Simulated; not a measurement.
# Charge state 0 of In_Ga in GaN (P6_3mc), part 2 of 2

How does the lattice of GaN (P6_3mc) respond to In_Ga at charge 0, and which states lie at the filling edge? The model is a cell of 72 host atoms with 1 Ga taken out and 1 In put in.

Plane-wave PAW DFT, r2SCAN; relaxation and single points of a defect supercell.

So far: The structure; Geometry, r2SCAN.

### Step 3. Levels and charges at this geometry

Level of this step: plane-wave PAW DFT, r2SCAN; single point of a neutral defect supercell on the structure relaxed with r2SCAN; PAW set soft_1.

Defect states can disperse in a cell of this size, so the energy is taken again at a 2×2×2 shifted mesh, on the relaxed structure. This run also reports how far each state near the gap is spread.

The sampling is now a 2×2×2 shifted mesh.

Contents of q0.point/input.yaml:

```yaml
crystal:
  checkpoint: "../q0.relax.run"
  host: checkpoint
basis:
  ecutwfc: 500
  xc_grid: 2
hamiltonian:
  xc: r2scan
  pseudopotentials: { kind: paw, paw: { folder: soft_1 } }
kpoints:
  mp_grid: { grid: [2, 2, 2], shift: [0.5, 0.5, 0.5] }
scf:
  occupations: { method: fermi_dirac, width: 0.01 }
  max_iter: 60
output:
  forces: true
  eigenvalues: true
  charged_corrections:
    epsilon: [5.83, 5.83, 6.02]
    static_epsilon: [10.1, 10.1, 11.19]
    defect_position: [0.444444, 0.555556, 0.499553]
  eigenstates: { localisation: true }
  populations: true
  band_densities: [{ bands: [v1, v1] }, { bands: [c1, c1] }]
  write_density: true
  write_potential: true
  volumetric_format: npy
checkpoint:
  read: "../q0.relax.run"
  write: "../q0.point.run"
  compress: false
  write_wavefunctions: false
  write_every: 100000
```

Launch:

```bash
dft run input.yaml --threads 8 --pin off --max-ram 15073MiB --backend cpu --events-out ev --progress --plain --runs-dir out
```

Numbers of over 12 decimals in the logs are rounded to 6 here.

Log:

```text
[...]
crystal.checkpoint: the structure is that of <dir>, a `relax` run, at its step 6: its result, under r2scan at a charge of 0 e; 72 atoms read, 0 with a starting moment; crystal.structure_sha256 for this input is
[...]
Crystal: 72 atoms, lattice volume = 818.845 Å³
Basis set: ecut = 500 eV, 20899 PW (Γ), exchange–correlation on 144×144×160 points (8 copies of the dense FFT grid, shifted against one another)
Bands: 396, of which v1, the nominal top of the filled ones, is band 324 counted from 1 (323 counted from 0)
Symmetry: 1 space group operations
[...]
k-points: 4 of 8 (time reversal used)
[...]
Stability of the state it starts from, as read at its close in the unpolarized treatment: not read negative (Ritz values of 1 − χ₀K, real part plus size of imaginary part, from 1.0 to 1.3, by its mixing steps under no symmetry)
[...]
SCF iter   7: F=-152170.087243 eV  HF=-152170.087243 eV  |F-HF|=1.40e-8  |Δ(HF+E_count)|=   7.56e-8  Δρ=1.98e-6  dr2=2.98e-8  dr2_τ=3.77e-9  ethr=1.54e-11  ⟨swp⟩=7.5  Hψ=8712  notcnv=0
SCF 1 converged in 7 iterations: F = -152170.087243 eV  dr2 = 2.98e-8
[...]
SCF converged after 7 iterations
Free energy (F): -152170.087243 eV
[...]
Internal energy: -152170.087243 eV  (E = F + TS)
E sigma→0 (E₀):  -152170.087243 eV
Fermi energy:    11.154516 eV
[...]
--- Forces (eV/Å), atoms counted from 1 ---
  atom   1  Ga    -0.01198474     0.00201178     0.00252666
  atom   2  Ga    -0.00435982    -0.01667923     0.00343947
  [... 7 atoms left out ...]
  atom  10  Ga     0.00810644    -0.00764212     0.00192926
  atom  11  N      0.00532555     0.04868048    -0.02511833
  [... 14 atoms left out ...]
  atom  26  Ga     0.01195011     0.00214773     0.00259347
  [... 7 atoms left out ...]
  atom  34  In     0.01797924    -0.01158369     0.00692508
  atom  35  N      0.04805028    -0.02475039    -0.01436917
  atom  36  N     -0.01276506     0.00959636     0.00132116
  [... 3 atoms left out ...]
  atom  40  N     -0.01339482     0.01155888     0.03375409
  [... 2 atoms left out ...]
  atom  43  N     -0.03696409    -0.02818217    -0.02212728
  [... 14 atoms left out ...]
  atom  58  Ga     0.00199958    -0.01338624     0.00276492
  [... 14 atoms left out ...]
  max |Σ_I F_I| component: 9.46e-3 eV/Å
--- Band table (eV) ---
[...]
[... further k-points left out ...]
--- Löwdin populations: 72 sites ---
  site symbol       q [e]
     0     Ga     12.1481
     1     Ga     12.1540
  [... 7 atoms left out ...]
     9     Ga     12.1543
    10      N      5.8483
  [... 14 atoms left out ...]
    25     Ga     12.1541
  [... 7 atoms left out ...]
    33     In     11.9753
    34      N      5.8487
    35      N      5.8202
  [... 3 atoms left out ...]
    39      N      5.8454
  [... 2 atoms left out ...]
    42      N      5.8483
  [... 14 atoms left out ...]
    57     Ga     12.1541
  [... 14 atoms left out ...]
  spilling = 0.001764 (of n_electrons = 648.000000)
--- Band densities, each state counted as filled ---
  window                                       electrons  max residual (eV)  cut levels
  bands: [v1, v1]                               2.000000             1.6e-9           0
  bands: [c1, c1]                               2.000000             1.3e-4           0
```

It took 99 s on 8 threads of Arm Neoverse V1, shared host; peak memory 7.3 GiB.

The column dr2 measures how far the density is from self-consistency, as an energy; F and HF (Harris–Foulkes) agree once it is small.

Under r2SCAN at a 2×2×2 shifted mesh the largest force component on this structure is 0.05 eV/Å.

States next to the filling edge at the first k-point, on the run's own zero (eigenstates.tsv). The participation number counts the atoms that a state is spread over, of 72; bands count from 0.

```csv
spin,band,energy (eV),occupation,participation,largest share on,share
both,318,8.973,2.00,41.1,N35,0.05
both,319,9.007,2.00,40.6,N11,0.05
both,320,9.041,2.00,43.6,N35,0.05
both,321,9.073,2.00,44.3,N4,0.04
both,322,9.277,2.00,46.8,N40,0.04
both,323,9.334,2.00,42.7,N35,0.06
both,324,13.408,0.00,66.5,In34,0.03
both,325,14.137,0.00,48.5,In34,0.06
both,326,14.254,0.00,60.1,N19,0.03
both,327,14.485,0.00,57.3,In34,0.04
both,328,14.539,0.00,69.4,Ga53,0.02
```

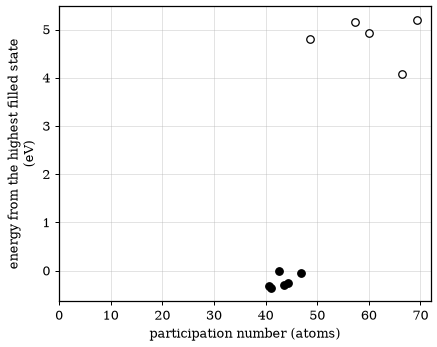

States next to the filling edge at the first k-point: energy against spread. Filled marks are occupied, open marks empty.

Under r2SCAN at the first k-point of a 2×2×2 shifted mesh, the highest filled state is spread over 43 of 72 atoms, and the lowest empty one, 4.07 eV above it, is spread over 66 of 72 atoms.

Valence electrons by atom (Löwdin), nearest atoms first, with the excess over far atoms of the same element, which can also hold differences between inequivalent host sites (the log counts sites from 0):

```csv
atom,distance from the centre (Å),electrons,excess
In34,0.01,11.975,-
N35,2.09,5.849,0.028
N11,2.10,5.848,0.027
N43,2.10,5.848,0.027
N40,2.11,5.845,0.024
Ga26,3.20,12.154,0.006
Ga58,3.20,12.154,0.006
Ga2,3.21,12.154,0.006
```

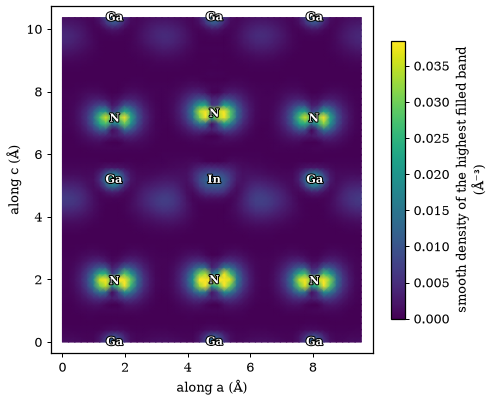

Smooth density of the highest filled band in the ac plane at fractional y = 0.556, through the centre, with atoms of Ga and N and In within 0.45 Å of it.

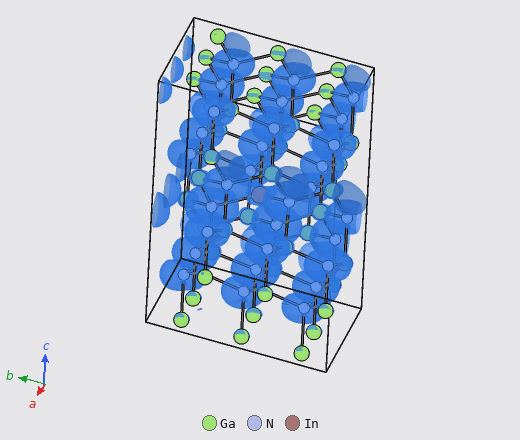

Surface of smooth density of the highest filled band = 0.0051 Å⁻³, which holds about 70 % of the integral of its size.

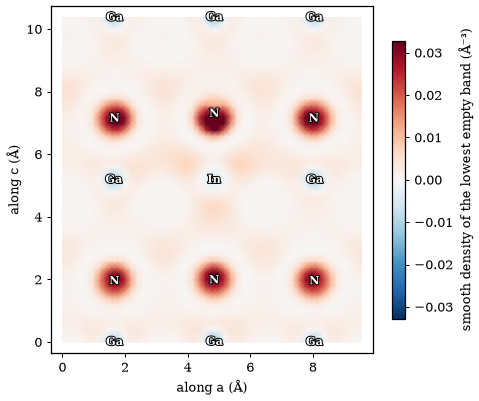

Smooth density of the lowest empty band in the ac plane at fractional y = 0.556, through the centre, with atoms of Ga and N and In within 0.45 Å of it.

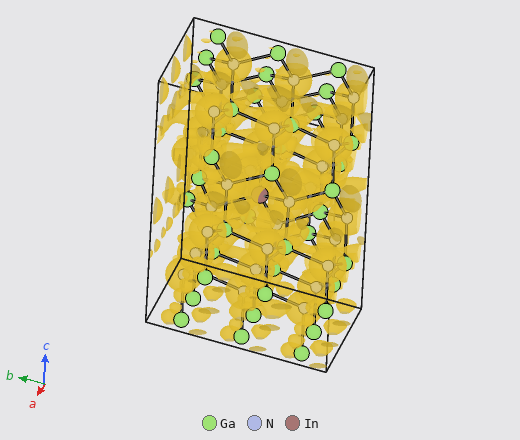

Surfaces of smooth density of the lowest empty band = ±0.0032 Å⁻³, which hold about 50 % of the integral of its size. The two colours are the two signs.

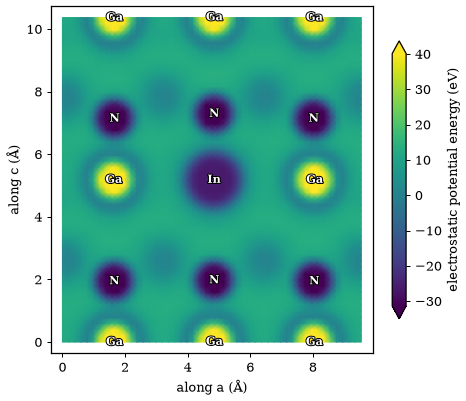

Electrostatic potential energy in the ac plane at fractional y = 0.556, through the centre, with atoms of Ga and N and In within 0.45 Å of it. With pseudopotentials it is smooth inside the atoms' cores, unlike the true potential.

### Step 4. Results

| Quantity | Value |
| --- | --- |
| charge | 0 |
| total moment | none, the run has no spin polarisation |
| energy gained in the first finished relaxation of this state as set up | 3.15 eV, from the randomly displaced start |
| largest displacement from the ideal sites | 0.16 Å |
| neighbours of In34 | N 2.10, N 2.10, N 2.10, N 2.11, Ga 3.20, Ga 3.20, N 3.21, Ga 3.21, Ga 3.21, Ga 3.21, Ga 3.21, Ga 3.21, Ga 3.21, Ga 3.22 Å |
| move of In34 off its site | 0.01 Å |
| highest filled state at the first k-point | spread over 43 of 72 atoms |
| lowest empty state at the first k-point | 4.07 eV above it, spread over 66 of 72 atoms |

At charge 0 the cell relaxes by 3.15 eV from its start (a figure that depends in part on that start) in its first finished relaxation; after the last one (r2SCAN) atoms stand up to 0.16 Å from the ideal sites; at the first k-point the highest filled state is spread over 43 of 72 atoms and the lowest empty one lies 4.07 eV above it. place-levels (r2SCAN) holds charge 0 at 0 μB, and puts (+1/0) at 0.00 eV (with band filling) and (0/−1) at 2.37 eV (with band filling) above the valence top, with a gap of 2.35 eV. The energy fell by 3.145 eV from the randomly displaced start; against the sites as typed, N40 ends farthest off, by 0.16 Å, once the mean shift is taken out. Keep in mind: r2SCAN makes the gap too small and tends to spread out bound carriers; spin–orbit coupling, which can matter with heavy atoms, is left out.

[Logs are printed without paths, hosts, clocks, repeated set-up lines and the standing remarks that a program may print on its own settings, such as how far it seeks lower states.]

[Hosts, paths, dates, database ids (printed as entryN), source tags and the programs' standing remarks are cut or masked in the printed files.]

[A defect's name tells the site on which it was built; relaxed atoms can leave that site.]

[For some hosts the program warned that the k-mesh of the response run may be too coarse for force constants and the static dielectric constant; such warnings are not shown here.]
